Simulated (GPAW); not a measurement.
Consider KPF6 (R-3).

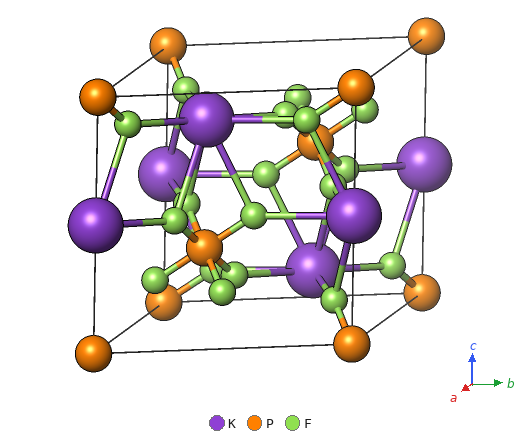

The structure (potassium purple, phosphorus orange, fluorine green). Bonds to atoms that aren't drawn are left out. Some periodic images of atoms are drawn too.

```
K P F
1.0
     3.55926    2.05494    2.32759
    -3.55926    2.05494    2.32759
     0.00000   -4.10988    2.32759
K P F
1 1 6
Direct
  0.50000 0.50000 0.50000
  0.00000 0.00000 0.00000
  0.92281 0.21813 0.26351
  0.73649 0.07719 0.78187
  0.78187 0.73649 0.07719
  0.07719 0.78187 0.73649
  0.21813 0.26351 0.92281
  0.26351 0.92281 0.21813
```

Absorber: atom 1, with 6 F at 2.82 Å and 6 F at 2.87 Å (distorted cuboctahedral, site symmetry -3). Method: GPAW, LDA, full core hole (charged cell), 16-atom cell with 6.2 Å between holes, 4×4×4 k points, dipole transitions, Gaussian full width 0.9 eV up to 4 eV, rising linearly to 3.5 eV at 25 eV.

Q: Predict the near-edge structure at the K K edge.

Main maxima up to 30 eV above the zero (height): 2.7 eV (0.54), 4.7 eV (3.76), 7.3 eV (2.17), 14.2 eV (0.75) and 28.5 eV (1.39). A K edge sees empty p states on the absorber. The total-energy difference plus the lowest empty eigenvalue puts the zero at 3613.25 eV. One term is added: -19.73 eV, since the hole is spin-paired here and a spin-polarised one costs that much less in the free atom (computed apart). The photon energy is then 3593.52 eV. The tabulated edge of the element is 3608.4 eV. The functional and the charged cell's background leave an error in such absolute values: in the free atom LDA prices this hole 11.1 eV below PBE (computed apart), and PBE is itself good to a few eV.

The K K spectrum (energy from the lowest empty level; intensity scaled to a mean of 1 over the first 20 eV; polarised curves are means over the symmetry-equivalent atoms):

| E (eV) | isotropic | ε ⊥ c | ε ∥ c |
| --- | --- | --- | --- |
| -2.0 | 0.00 | 0.00 | 0.00 |
| -0.5 | 0.00 | 0.00 | 0.00 |
| 1.0 | 0.06 | 0.07 | 0.03 |
| 2.5 | 0.50 | 0.55 | 0.40 |
| 4.0 | 1.69 | 2.06 | 0.95 |
| 5.5 | 2.11 | 1.50 | 3.33 |
| 7.0 | 2.10 | 2.04 | 2.20 |
| 8.5 | 1.45 | 1.53 | 1.28 |
| 10.0 | 1.14 | 0.98 | 1.47 |
| 11.5 | 0.66 | 0.78 | 0.43 |
| 13.0 | 0.74 | 0.83 | 0.55 |
| 14.5 | 0.75 | 0.80 | 0.64 |
| 16.0 | 0.63 | 0.72 | 0.45 |
| 17.5 | 0.54 | 0.67 | 0.28 |
| 19.0 | 0.51 | 0.59 | 0.35 |
| 20.5 | 0.50 | 0.52 | 0.46 |
| 22.0 | 0.54 | 0.54 | 0.54 |
| 23.5 | 0.68 | 0.65 | 0.76 |
| 25.0 | 0.95 | 0.87 | 1.13 |
| 26.5 | 1.23 | 1.14 | 1.40 |
| 28.0 | 1.38 | 1.32 | 1.50 |
| 29.5 | 1.36 | 1.24 | 1.60 |
| 31.0 | 1.26 | 1.08 | 1.61 |

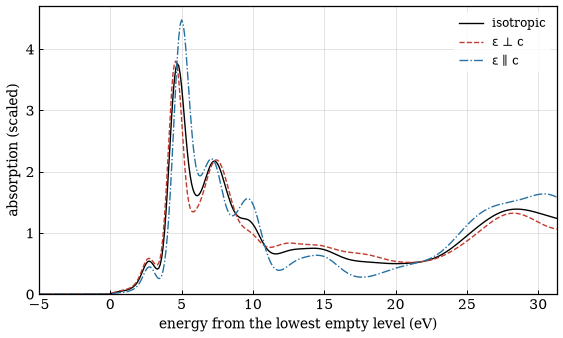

The K K edge.

The holes are only 6.2 Å apart, so the shape is probably not converged with cell size; no larger cell was run here. The mesh is coarse (0.28 Å⁻¹ between points), so small maxima may be mesh ripples. Lifetime broadening is put in by hand, and intensities beyond about 20 eV depend on it and on the partial waves; weight that the partial waves miss at high energy is lost. The structure is a computed Materials Project entry and may be a hypothetical form.

What the underlying runs cost (GPAW, LDA, KPF6, cutoff 500 eV), all on 4 MPI ranks of Intel Xeon Platinum 8488C (Sapphire Rapids), shared host:

| run | atoms | k-mesh | spectrum's k-mesh | empty bands | core hole | wall time |
| --- | --- | --- | --- | --- | --- | --- |
| SCF | 8 | 6×6×6 | – | – | – | 33 s |
| core-level spectrum | 16 | 3×3×3 | 4×4×4 | 124 | FCH | 2.5 min |

[Banner, clock and machine lines of the logs are left out without a mark of their own.]

[Logs are printed without paths, hosts, clocks, repeated set-up lines and the standing remarks that a program may print on its own settings, such as how far it seeks lower states.]

[Hosts, paths, dates, database ids (printed as entryN), source tags and the programs' standing remarks are cut or masked in the printed files.]

[Lists of maxima count a maximum above −3 eV only where it reaches 4 % of the highest in the window and stands out from its surroundings by 2 % of it (1.5 % where it reaches 55 %); shoulders and weaker maxima are passed over, and of the rest the first, up to two pre-edge ones and the few strongest are named.]
